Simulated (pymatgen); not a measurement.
# Replacing Mo by Cr in Mo₃Ir: what the powder lines tell

Mo₃Ir, cubic, space group Pm3̄n (No. 223), with a = 5.003 Å (computed by DFT). Kinematic patterns for neutrons of 2.52 Å, with 50 % of the Mo atoms replaced at random by Cr. Each pattern is scaled to its strongest line.

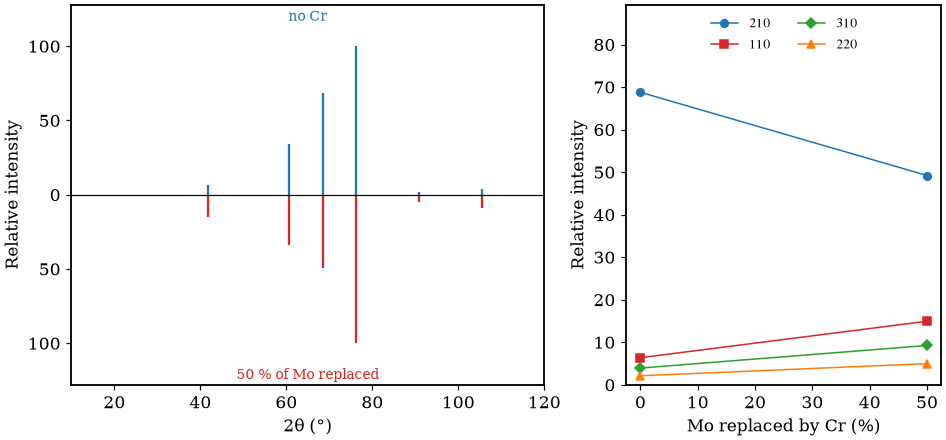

(210) at 68.55° changes most, from 69 % of the strongest line to 49 %. For neutrons Mo has a scattering length of 6.7 fm and Cr one of 3.6 fm, so the site's average goes to 5.2 fm. The cell was kept fixed, so the lines stay where they are; in a real solid solution the lattice constants would change too and shift them. The run says nothing on whether this crystal structure is the stable one.

Wall times of the underlying runs (pymatgen, neutron powder pattern, Mo3Ir): 2 runs, 2 to 2.1 s each, on 1 thread of Arm Neoverse N1, shared host.
